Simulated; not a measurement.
# Magnetic order in a calculation of EuAl₄RhSi₂

EuAl₄RhSi₂ (space group P4/mmm, No. 123). Collinear spins, LDA+U. Red arrows stand for moments up, blue ones for moments down; the arrows' direction in space is only a way to draw them. Other atoms are drawn small. Thin lines mark a cell that repeats in the calculation.

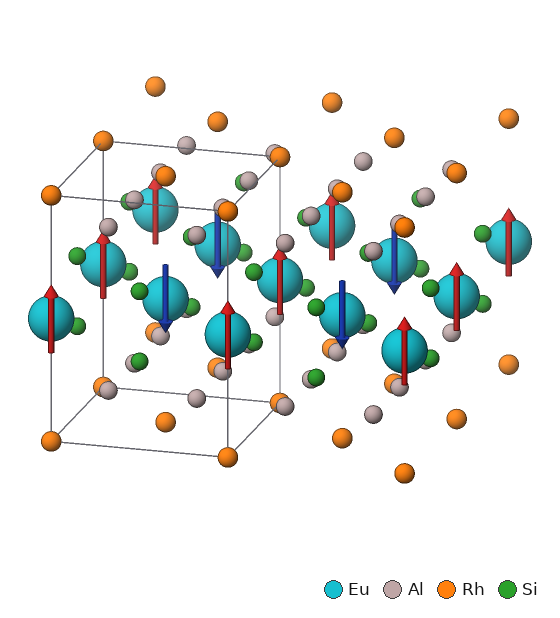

The Eu atoms carry 6.88 μB each, as the program attributes them to the atoms. Counted once each, as many moments point up as down, so the order is antiferromagnetic; the picture shows some atoms more than once. Seen from any one Eu atom, all four Eu at 4.18 Å are antiparallel; all four Eu at 5.91 Å are parallel. Whether this order is the lowest in energy takes runs of other orders to tell.

Measured cost: 8.1 s on 8 threads of AMD EPYC 7B13 (Zen 3), shared host (SCF, LDA+U, spin-polarised, EuAl4Si2Rh, 16 atoms, k-mesh 4×8×4, cutoff 420 eV).
